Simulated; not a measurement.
# Si₂H₆ (singlet): B2PLYP, PBE-QIDH, RKS PBE0 over a scan of the distance Si1–H5 along a hydrogen transfer, cc-pVDZ

How well do these functionals follow the top wave-function level for Si₂H₆ (singlet) over a scan of the distance Si1–H5 along a hydrogen transfer?

Program: an electronic-structure code, Gaussian basis. Level of theory: cc-pVDZ, all electrons in the functionals, frozen cores in the correlation of double hybrids and RPA. These are calculated values, not measurements.

Plan: B2PLYP, PBE-QIDH, RKS PBE0, at 1.381 Å; 1.485 Å; 1.538 Å; 1.592 Å; 1.645 Å; 1.699 Å; 1.752 Å; 1.806 Å; 1.859 Å.

5 further runs of the same task are left out: 4 that didn't finish, 1 set aside as unsound or not needed.

### 1 The system

The geometry derives from fragments relaxed apart (PBE0/def2-TZVP) and kept rigid, so it is no stationary point. A hydrogen atom is moved between rigid fragments.

8 atoms, charge 0, spin multiplicity 1.

Atoms are counted from 1 here; the program's logs count them from 0.

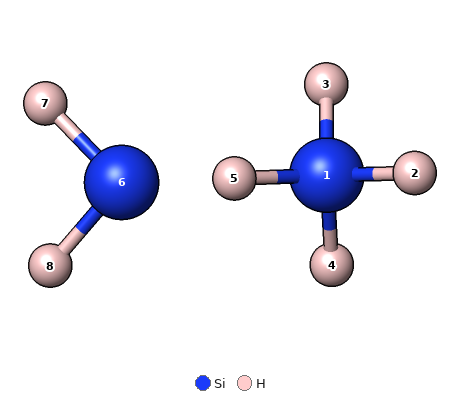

The structure; silicon blue, hydrogen pink; atoms are numbered from 1 in the order of the file.

No dispersion term is added.

The geometry shown and the zero of energy belong to the point 1.485 Å. The yardstick, UCCSD(T), and other wave-function levels (R restricted, U unrestricted, valence and pair active spaces) come from earlier runs.

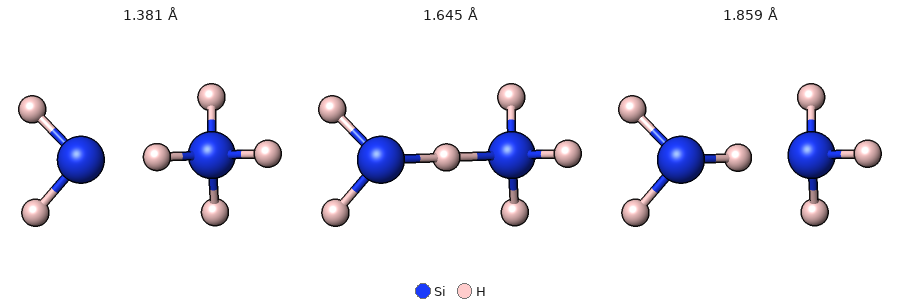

Three points of the scan; sticks are drawn by distance.

### 2 B2PLYP, 1.381 Å

in.yaml

```yaml
crystal:
  periodic: [false, false, false]
  atoms:
    - {symbol: Si, position_ang: [-1.614212, 0.028327, 0.000000]}
    - {symbol: H, position_ang: [-2.109084, 1.428035, 0.000001]}
    - {symbol: H, position_ang: [-2.109083, -0.671527, 1.212183]}
    - {symbol: H, position_ang: [-2.109084, -0.671527, -1.212182]}
    - {symbol: H, position_ang: [-0.233212, 0.028327, 0.000000]}
    - {symbol: Si, position_ang: [1.684788, 0.028327, -0.000001]}
    - {symbol: H, position_ang: [2.296968, -0.845957, 1.090012]}
    - {symbol: H, position_ang: [2.296968, -0.845957, -1.090013]}
basis:
  gaussian: {orbitals: cc-pVDZ}
magnetization: {spin_polarized: true, initial_magnetization: 0}
hamiltonian: {xc: {name: B2PLYP}}
correlation: {electrons: outside_noble_gas}
```

Launch:

```bash
> dft run in.yaml --threads 1 --pin off --events-out ev --progress --plain --max-ram 2393MiB
```

Output, cut to the lines that bear on the results:

```text
Functional definition: B2PLYP
  name "B2PLYP"
  cite "Grimme, J. Chem. Phys. 124, 034108 (2006) doi:10.1063/1.2148954"
  cite "Becke, Phys. Rev. A 38, 3098 (1988) doi:10.1103/PhysRevA.38.3098"
  cite "Lee, Yang & Parr, Phys. Rev. B 37, 785 (1988) doi:10.1103/PhysRevB.37.785"
[...]
625 factors; integrals over basis functions are off by at most 1.3e-3 eV
[...]
mean field -15840.24531051 eV, -582.1182782573 hartree, gradient 1.8e-6 eV, S^2 0.000000; 2 other end points of the search recorded, 0 dependent functions left out
10 core orbitals not correlated: weight in the atoms' cores, before any rotation towards them, 1.000 or more for the frozen orbitals, at most 0.000 for the correlated occupied ones
reference -15840.24548498 eV, -582.1182846691 hartree; 7, 7 occupied and 49, 49 virtual orbitals, 625 factors
second order -7.30035439 eV of doubles, -0.00000000 eV of singles
Total energy: -15842.21658067 eV, -582.1907210995 hartree
```

It took 5.5 s on 1 thread of AMD EPYC 7R43, shared host.

From the report: ⟨S²⟩ of the determinant 0.000 (pure singlet: 0.00).

### 3 B2PLYP, 1.485 Å

in.yaml

```yaml
crystal:
  periodic: [false, false, false]
  atoms:
    - {symbol: Si, position_ang: [-1.615891, 0.028327, 0.000000]}
    - {symbol: H, position_ang: [-2.110763, 1.428035, 0.000001]}
    - {symbol: H, position_ang: [-2.110762, -0.671527, 1.212183]}
    - {symbol: H, position_ang: [-2.110763, -0.671527, -1.212182]}
    - {symbol: H, position_ang: [-0.131276, 0.028327, 0.000000]}
    - {symbol: Si, position_ang: [1.683109, 0.028327, -0.000001]}
    - {symbol: H, position_ang: [2.295290, -0.845957, 1.090012]}
    - {symbol: H, position_ang: [2.295289, -0.845957, -1.090013]}
basis:
  gaussian: {orbitals: cc-pVDZ}
magnetization: {spin_polarized: true, initial_magnetization: 0}
hamiltonian: {xc: {name: B2PLYP}}
correlation: {electrons: outside_noble_gas}
```

Launched as before.

Output, cut to the lines that bear on the results:

```text
Functional definition: B2PLYP
  name "B2PLYP"
  cite "Grimme, J. Chem. Phys. 124, 034108 (2006) doi:10.1063/1.2148954"
  cite "Becke, Phys. Rev. A 38, 3098 (1988) doi:10.1103/PhysRevA.38.3098"
  cite "Lee, Yang & Parr, Phys. Rev. B 37, 785 (1988) doi:10.1103/PhysRevB.37.785"
[...]
623 factors; integrals over basis functions are off by at most 1.4e-3 eV
[...]
mean field -15840.36118085 eV, -582.1225364137 hartree, gradient 2.1e-6 eV, S^2 0.000000; 2 other end points of the search recorded, 0 dependent functions left out
10 core orbitals not correlated: weight in the atoms' cores, before any rotation towards them, 1.000 or more for the frozen orbitals, at most 0.000 for the correlated occupied ones
reference -15840.36135478 eV, -582.1225428055 hartree; 7, 7 occupied and 49, 49 virtual orbitals, 623 factors
second order -7.37909757 eV of doubles, -0.00000000 eV of singles
Total energy: -15842.35371112 eV, -582.1957605506 hartree
```

Wall time 4.7 s (1 thread of AMD EPYC 7R43, shared host).

From the report: ⟨S²⟩ of the determinant 0.000 (pure singlet: 0.00).

### 4 B2PLYP, 1.538 Å

in.yaml

```yaml
crystal:
  periodic: [false, false, false]
  atoms:
    - {symbol: Si, position_ang: [-1.616756, 0.028327, 0.000000]}
    - {symbol: H, position_ang: [-2.111628, 1.428035, 0.000001]}
    - {symbol: H, position_ang: [-2.111627, -0.671527, 1.212183]}
    - {symbol: H, position_ang: [-2.111628, -0.671527, -1.212182]}
    - {symbol: H, position_ang: [-0.078756, 0.028327, 0.000000]}
    - {symbol: Si, position_ang: [1.682244, 0.028327, 0.000000]}
    - {symbol: H, position_ang: [2.294425, -0.845957, 1.090012]}
    - {symbol: H, position_ang: [2.294424, -0.845957, -1.090013]}
basis:
  gaussian: {orbitals: cc-pVDZ}
magnetization: {spin_polarized: true, initial_magnetization: 0}
hamiltonian: {xc: {name: B2PLYP}}
correlation: {electrons: outside_noble_gas}
```

The command is unchanged.

Output, cut to the lines that bear on the results:

```text
Functional definition: B2PLYP
  name "B2PLYP"
  cite "Grimme, J. Chem. Phys. 124, 034108 (2006) doi:10.1063/1.2148954"
  cite "Becke, Phys. Rev. A 38, 3098 (1988) doi:10.1103/PhysRevA.38.3098"
  cite "Lee, Yang & Parr, Phys. Rev. B 37, 785 (1988) doi:10.1103/PhysRevB.37.785"
[...]
623 factors; integrals over basis functions are off by at most 1.4e-3 eV
[...]
mean field -15840.34164268 eV, -582.1218183992 hartree, gradient 2.5e-6 eV, S^2 0.000000; 2 other end points of the search recorded, 0 dependent functions left out
10 core orbitals not correlated: weight in the atoms' cores, before any rotation towards them, 1.000 or more for the frozen orbitals, at most 0.000 for the correlated occupied ones
reference -15840.34181638 eV, -582.1218247825 hartree; 7, 7 occupied and 49, 49 virtual orbitals, 623 factors
second order -7.42909142 eV of doubles, -0.00000000 eV of singles
Total energy: -15842.34767106 eV, -582.1955385825 hartree
```

Run time: 4.4 s. Hardware: 1 thread of AMD EPYC 7R43, shared host.

From the report: ⟨S²⟩ of the determinant 0.000 (pure singlet: 0.00).

From 1.485 Å: +0.6 kJ/mol.

### 5 B2PLYP, 1.592 Å

in.yaml

```yaml
crystal:
  periodic: [false, false, false]
  atoms:
    - {symbol: Si, position_ang: [-1.617631, 0.028327, 0.000000]}
    - {symbol: H, position_ang: [-2.112503, 1.428035, 0.000001]}
    - {symbol: H, position_ang: [-2.112502, -0.671527, 1.212183]}
    - {symbol: H, position_ang: [-2.112502, -0.671527, -1.212182]}
    - {symbol: H, position_ang: [-0.025631, 0.028327, 0.000000]}
    - {symbol: Si, position_ang: [1.681369, 0.028327, 0.000000]}
    - {symbol: H, position_ang: [2.293550, -0.845957, 1.090012]}
    - {symbol: H, position_ang: [2.293549, -0.845957, -1.090013]}
basis:
  gaussian: {orbitals: cc-pVDZ}
magnetization: {spin_polarized: true, initial_magnetization: 0}
hamiltonian: {xc: {name: B2PLYP}}
correlation: {electrons: outside_noble_gas}
```

Same command.

Output, cut to the lines that bear on the results:

```text
Functional definition: B2PLYP
  name "B2PLYP"
  cite "Grimme, J. Chem. Phys. 124, 034108 (2006) doi:10.1063/1.2148954"
  cite "Becke, Phys. Rev. A 38, 3098 (1988) doi:10.1103/PhysRevA.38.3098"
  cite "Lee, Yang & Parr, Phys. Rev. B 37, 785 (1988) doi:10.1103/PhysRevB.37.785"
[...]
623 factors; integrals over basis functions are off by at most 1.3e-3 eV
[...]
mean field -15840.28071663 eV, -582.1195794084 hartree, gradient 2.9e-6 eV, S^2 0.000000; 2 other end points of the search recorded, 0 dependent functions left out
10 core orbitals not correlated: weight in the atoms' cores, before any rotation towards them, 1.000 or more for the frozen orbitals, at most 0.000 for the correlated occupied ones
reference -15840.28089017 eV, -582.1195857856 hartree; 7, 7 occupied and 49, 49 virtual orbitals, 623 factors
second order -7.48671483 eV of doubles, -0.00000000 eV of singles
Total energy: -15842.30230317 eV, -582.1938713434 hartree
```

It took 5 s on 1 thread of AMD EPYC 7R43, shared host.

From the report: ⟨S²⟩ of the determinant 0.000 (pure singlet: 0.00).

From 1.485 Å: +5.0 kJ/mol.

### 6 B2PLYP, 1.645 Å

in.yaml

```yaml
crystal:
  periodic: [false, false, false]
  atoms:
    - {symbol: Si, position_ang: [-1.618489, 0.028327, 0.000000]}
    - {symbol: H, position_ang: [-2.113361, 1.428035, 0.000001]}
    - {symbol: H, position_ang: [-2.113360, -0.671527, 1.212183]}
    - {symbol: H, position_ang: [-2.113361, -0.671527, -1.212182]}
    - {symbol: H, position_ang: [0.026511, 0.028327, 0.000000]}
    - {symbol: Si, position_ang: [1.680511, 0.028327, 0.000000]}
    - {symbol: H, position_ang: [2.292692, -0.845957, 1.090012]}
    - {symbol: H, position_ang: [2.292691, -0.845957, -1.090013]}
basis:
  gaussian: {orbitals: cc-pVDZ}
magnetization: {spin_polarized: true, initial_magnetization: 0}
hamiltonian: {xc: {name: B2PLYP}}
correlation: {electrons: outside_noble_gas}
```

The command is unchanged.

Output, cut to the lines that bear on the results:

```text
Functional definition: B2PLYP
  name "B2PLYP"
  cite "Grimme, J. Chem. Phys. 124, 034108 (2006) doi:10.1063/1.2148954"
  cite "Becke, Phys. Rev. A 38, 3098 (1988) doi:10.1103/PhysRevA.38.3098"
  cite "Lee, Yang & Parr, Phys. Rev. B 37, 785 (1988) doi:10.1103/PhysRevB.37.785"
[...]
623 factors; integrals over basis functions are off by at most 1.2e-3 eV
[...]
mean field -15840.18715111 eV, -582.1161409387 hartree, gradient 3.5e-6 eV, S^2 0.000000; 2 other end points of the search recorded, 0 dependent functions left out
10 core orbitals not correlated: weight in the atoms' cores, before any rotation towards them, 1.000 or more for the frozen orbitals, at most 0.000 for the correlated occupied ones
reference -15840.18732455 eV, -582.1161473125 hartree; 7, 7 occupied and 49, 49 virtual orbitals, 623 factors
second order -7.55053628 eV of doubles, -0.00000000 eV of singles
Total energy: -15842.22596934 eV, -582.1910661269 hartree
```

It took 7 s on 1 thread of AMD EPYC 7R43, shared host.

From the report: ⟨S²⟩ of the determinant 0.000 (pure singlet: 0.00).

From 1.485 Å: +12.3 kJ/mol.

### 7 B2PLYP, 1.699 Å

in.yaml

```yaml
crystal:
  periodic: [false, false, false]
  atoms:
    - {symbol: Si, position_ang: [-1.619364, 0.028327, 0.000000]}
    - {symbol: H, position_ang: [-2.114236, 1.428035, 0.000001]}
    - {symbol: H, position_ang: [-2.114235, -0.671527, 1.212183]}
    - {symbol: H, position_ang: [-2.114236, -0.671527, -1.212182]}
    - {symbol: H, position_ang: [0.079636, 0.028327, 0.000000]}
    - {symbol: Si, position_ang: [1.679636, 0.028327, 0.000000]}
    - {symbol: H, position_ang: [2.291817, -0.845957, 1.090012]}
    - {symbol: H, position_ang: [2.291816, -0.845957, -1.090013]}
basis:
  gaussian: {orbitals: cc-pVDZ}
magnetization: {spin_polarized: true, initial_magnetization: 0}
hamiltonian: {xc: {name: B2PLYP}}
correlation: {electrons: outside_noble_gas}
```

Launched as before.

Output, cut to the lines that bear on the results:

```text
Functional definition: B2PLYP
  name "B2PLYP"
  cite "Grimme, J. Chem. Phys. 124, 034108 (2006) doi:10.1063/1.2148954"
  cite "Becke, Phys. Rev. A 38, 3098 (1988) doi:10.1103/PhysRevA.38.3098"
  cite "Lee, Yang & Parr, Phys. Rev. B 37, 785 (1988) doi:10.1103/PhysRevB.37.785"
[...]
623 factors; integrals over basis functions are off by at most 1.2e-3 eV
[...]
mean field -15840.06239626 eV, -582.1115562828 hartree, gradient 2.0e-6 eV, S^2 0.063707; 3 other end points of the search recorded, 0 dependent functions left out
10 core orbitals not correlated: weight in the atoms' cores, before any rotation towards them, 1.000 or more for the frozen orbitals, at most 0.000 for the correlated occupied ones
reference -15840.06256994 eV, -582.1115626654 hartree; 7, 7 occupied and 49, 49 virtual orbitals, 623 factors
second order -7.56259094 eV of doubles, -0.00000000 eV of singles
Total energy: -15842.10446950 eV, -582.1866010899 hartree
```

Wall time 12 s (1 thread of AMD EPYC 7R43, shared host).

From the report: ⟨S²⟩ of the determinant 0.064 (pure singlet: 0.00).

From 1.485 Å: +24.0 kJ/mol.

### 8 B2PLYP, 1.752 Å

in.yaml

```yaml
crystal:
  periodic: [false, false, false]
  atoms:
    - {symbol: Si, position_ang: [-1.620223, 0.028327, 0.000000]}
    - {symbol: H, position_ang: [-2.115095, 1.428035, 0.000001]}
    - {symbol: H, position_ang: [-2.115094, -0.671527, 1.212183]}
    - {symbol: H, position_ang: [-2.115094, -0.671527, -1.212182]}
    - {symbol: H, position_ang: [0.131777, 0.028327, 0.000000]}
    - {symbol: Si, position_ang: [1.678777, 0.028327, 0.000000]}
    - {symbol: H, position_ang: [2.290958, -0.845957, 1.090012]}
    - {symbol: H, position_ang: [2.290957, -0.845957, -1.090013]}
basis:
  gaussian: {orbitals: cc-pVDZ}
magnetization: {spin_polarized: true, initial_magnetization: 0}
hamiltonian: {xc: {name: B2PLYP}}
correlation: {electrons: outside_noble_gas}
```

Launched as before.

Output, cut to the lines that bear on the results:

```text
Functional definition: B2PLYP
  name "B2PLYP"
  cite "Grimme, J. Chem. Phys. 124, 034108 (2006) doi:10.1063/1.2148954"
  cite "Becke, Phys. Rev. A 38, 3098 (1988) doi:10.1103/PhysRevA.38.3098"
  cite "Lee, Yang & Parr, Phys. Rev. B 37, 785 (1988) doi:10.1103/PhysRevB.37.785"
[...]
623 factors; integrals over basis functions are off by at most 1.2e-3 eV
[...]
mean field -15839.92382818 eV, -582.1064639995 hartree, gradient 1.4e-6 eV, S^2 0.211391; 3 other end points of the search recorded, 0 dependent functions left out
10 core orbitals not correlated: weight in the atoms' cores, before any rotation towards them, 1.000 or more for the frozen orbitals, at most 0.000 for the correlated occupied ones
reference -15839.92400233 eV, -582.1064703995 hartree; 7, 7 occupied and 49, 49 virtual orbitals, 623 factors
second order -7.48737435 eV of doubles, -0.00000000 eV of singles
Total energy: -15841.94559340 eV, -582.1807625012 hartree
```

It took 10 s on 1 thread of AMD EPYC 7R43, shared host.

From the report: ⟨S²⟩ of the determinant 0.211 (pure singlet: 0.00).

From 1.485 Å: +39.4 kJ/mol.

### 9 B2PLYP, 1.806 Å

in.yaml

```yaml
crystal:
  periodic: [false, false, false]
  atoms:
    - {symbol: Si, position_ang: [-1.621097, 0.028327, 0.000000]}
    - {symbol: H, position_ang: [-2.115969, 1.428035, 0.000001]}
    - {symbol: H, position_ang: [-2.115968, -0.671527, 1.212183]}
    - {symbol: H, position_ang: [-2.115969, -0.671527, -1.212182]}
    - {symbol: H, position_ang: [0.184903, 0.028327, 0.000000]}
    - {symbol: Si, position_ang: [1.677903, 0.028327, 0.000000]}
    - {symbol: H, position_ang: [2.290083, -0.845957, 1.090012]}
    - {symbol: H, position_ang: [2.290083, -0.845957, -1.090013]}
basis:
  gaussian: {orbitals: cc-pVDZ}
magnetization: {spin_polarized: true, initial_magnetization: 0}
hamiltonian: {xc: {name: B2PLYP}}
correlation: {electrons: outside_noble_gas}
```

Launched as before.

Output, cut to the lines that bear on the results:

```text
Functional definition: B2PLYP
  name "B2PLYP"
  cite "Grimme, J. Chem. Phys. 124, 034108 (2006) doi:10.1063/1.2148954"
  cite "Becke, Phys. Rev. A 38, 3098 (1988) doi:10.1103/PhysRevA.38.3098"
  cite "Lee, Yang & Parr, Phys. Rev. B 37, 785 (1988) doi:10.1103/PhysRevB.37.785"
[...]
622 factors; integrals over basis functions are off by at most 1.3e-3 eV
[...]
mean field -15839.77147413 eV, -582.1008650916 hartree, gradient 2.6e-6 eV, S^2 0.361049; 4 other end points of the search recorded, 0 dependent functions left out
10 core orbitals not correlated: weight in the atoms' cores, before any rotation towards them, 1.000 or more for the frozen orbitals, at most 0.000 for the correlated occupied ones
reference -15839.77164884 eV, -582.1008715120 hartree; 7, 7 occupied and 49, 49 virtual orbitals, 622 factors
second order -7.39198747 eV of doubles, -0.00000000 eV of singles
Total energy: -15841.76748546 eV, -582.1742171549 hartree
```

It took 10 s on 1 thread of AMD EPYC 7R43, shared host.

From the report: ⟨S²⟩ of the determinant 0.361 (pure singlet: 0.00).

From 1.485 Å: +56.6 kJ/mol.

### 10 B2PLYP, 1.859 Å

in.yaml

```yaml
crystal:
  periodic: [false, false, false]
  atoms:
    - {symbol: Si, position_ang: [-1.621956, 0.028327, 0.000000]}
    - {symbol: H, position_ang: [-2.116828, 1.428035, 0.000001]}
    - {symbol: H, position_ang: [-2.116827, -0.671527, 1.212183]}
    - {symbol: H, position_ang: [-2.116828, -0.671527, -1.212182]}
    - {symbol: H, position_ang: [0.237044, 0.028327, 0.000000]}
    - {symbol: Si, position_ang: [1.677044, 0.028327, 0.000000]}
    - {symbol: H, position_ang: [2.289225, -0.845957, 1.090012]}
    - {symbol: H, position_ang: [2.289224, -0.845957, -1.090013]}
basis:
  gaussian: {orbitals: cc-pVDZ}
magnetization: {spin_polarized: true, initial_magnetization: 0}
hamiltonian: {xc: {name: B2PLYP}}
correlation: {electrons: outside_noble_gas}
```

The command is unchanged.

Output, cut to the lines that bear on the results:

```text
Functional definition: B2PLYP
  name "B2PLYP"
  cite "Grimme, J. Chem. Phys. 124, 034108 (2006) doi:10.1063/1.2148954"
  cite "Becke, Phys. Rev. A 38, 3098 (1988) doi:10.1103/PhysRevA.38.3098"
  cite "Lee, Yang & Parr, Phys. Rev. B 37, 785 (1988) doi:10.1103/PhysRevB.37.785"
[...]
622 factors; integrals over basis functions are off by at most 1.3e-3 eV
[...]
mean field -15839.60738125 eV, -582.0948347896 hartree, gradient 1.4e-6 eV, S^2 0.494198; 4 other end points of the search recorded, 0 dependent functions left out
10 core orbitals not correlated: weight in the atoms' cores, before any rotation towards them, 1.000 or more for the frozen orbitals, at most 0.000 for the correlated occupied ones
reference -15839.60755659 eV, -582.0948412330 hartree; 7, 7 occupied and 49, 49 virtual orbitals, 622 factors
second order -7.28757143 eV of doubles, -0.00000000 eV of singles
Total energy: -15841.57520088 eV, -582.1671508268 hartree
```

Wall time 14 s (1 thread of AMD EPYC 7R43, shared host).

From the report: ⟨S²⟩ of the determinant 0.494 (pure singlet: 0.00).

From 1.485 Å: +75.1 kJ/mol.

### 11 PBE-QIDH, 1.381 Å

in.yaml

```yaml
crystal:
  periodic: [false, false, false]
  atoms:
    - {symbol: Si, position_ang: [-1.614212, 0.028327, 0.000000]}
    - {symbol: H, position_ang: [-2.109084, 1.428035, 0.000001]}
    - {symbol: H, position_ang: [-2.109083, -0.671527, 1.212183]}
    - {symbol: H, position_ang: [-2.109084, -0.671527, -1.212182]}
    - {symbol: H, position_ang: [-0.233212, 0.028327, 0.000000]}
    - {symbol: Si, position_ang: [1.684788, 0.028327, -0.000001]}
    - {symbol: H, position_ang: [2.296968, -0.845957, 1.090012]}
    - {symbol: H, position_ang: [2.296968, -0.845957, -1.090013]}
basis:
  gaussian: {orbitals: cc-pVDZ}
magnetization: {spin_polarized: true, initial_magnetization: 0}
hamiltonian: {xc: {name: PBE-QIDH}}
correlation: {electrons: outside_noble_gas}
```

Same command.

Output, cut to the lines that bear on the results:

```text
Functional definition: PBE-QIDH
  name "PBE-QIDH"
  cite "Brémond, Sancho-García, Pérez-Jiménez & Adamo, J. Chem. Phys. 141, 031101 (2014) doi:10.1063/1.4890314"
  cite "Perdew, Burke & Ernzerhof, Phys. Rev. Lett. 77, 3865 (1996) doi:10.1103/PhysRevLett.77.3865"
[...]
625 factors; integrals over basis functions are off by at most 1.3e-3 eV
[...]
mean field -15835.14201952 eV, -581.9307357725 hartree, gradient 3.4e-6 eV, S^2 0.000000; 2 other end points of the search recorded, 0 dependent functions left out
10 core orbitals not correlated: weight in the atoms' cores, before any rotation towards them, 1.000 or more for the frozen orbitals, at most 0.000 for the correlated occupied ones
reference -15835.14203164 eV, -581.9307362181 hartree; 7, 7 occupied and 49, 49 virtual orbitals, 625 factors
second order -6.72951567 eV of doubles, -0.00000000 eV of singles
Total energy: -15837.38520353 eV, -582.0131712646 hartree
```

Wall time 7 s (1 thread of AMD EPYC 7R43, shared host).

From the report: ⟨S²⟩ of the determinant 0.000 (pure singlet: 0.00).

### 12 PBE-QIDH, 1.485 Å

in.yaml

```yaml
crystal:
  periodic: [false, false, false]
  atoms:
    - {symbol: Si, position_ang: [-1.615891, 0.028327, 0.000000]}
    - {symbol: H, position_ang: [-2.110763, 1.428035, 0.000001]}
    - {symbol: H, position_ang: [-2.110762, -0.671527, 1.212183]}
    - {symbol: H, position_ang: [-2.110763, -0.671527, -1.212182]}
    - {symbol: H, position_ang: [-0.131276, 0.028327, 0.000000]}
    - {symbol: Si, position_ang: [1.683109, 0.028327, -0.000001]}
    - {symbol: H, position_ang: [2.295290, -0.845957, 1.090012]}
    - {symbol: H, position_ang: [2.295289, -0.845957, -1.090013]}
basis:
  gaussian: {orbitals: cc-pVDZ}
magnetization: {spin_polarized: true, initial_magnetization: 0}
hamiltonian: {xc: {name: PBE-QIDH}}
correlation: {electrons: outside_noble_gas}
```

The command is unchanged.

Output, cut to the lines that bear on the results:

```text
Functional definition: PBE-QIDH
  name "PBE-QIDH"
  cite "Brémond, Sancho-García, Pérez-Jiménez & Adamo, J. Chem. Phys. 141, 031101 (2014) doi:10.1063/1.4890314"
  cite "Perdew, Burke & Ernzerhof, Phys. Rev. Lett. 77, 3865 (1996) doi:10.1103/PhysRevLett.77.3865"
[...]
623 factors; integrals over basis functions are off by at most 1.4e-3 eV
[...]
mean field -15835.25709119 eV, -581.9349645783 hartree, gradient 3.8e-6 eV, S^2 0.000000; 2 other end points of the search recorded, 0 dependent functions left out
10 core orbitals not correlated: weight in the atoms' cores, before any rotation towards them, 1.000 or more for the frozen orbitals, at most 0.000 for the correlated occupied ones
reference -15835.25710325 eV, -581.9349650216 hartree; 7, 7 occupied and 49, 49 virtual orbitals, 623 factors
second order -6.79513887 eV of doubles, -0.00000000 eV of singles
Total energy: -15837.52214954 eV, -582.0182039374 hartree
```

Run time: 10 s. Hardware: 1 thread of AMD EPYC 7R43, shared host.

From the report: ⟨S²⟩ of the determinant 0.000 (pure singlet: 0.00).

(Part 1 of 3 ends here.)
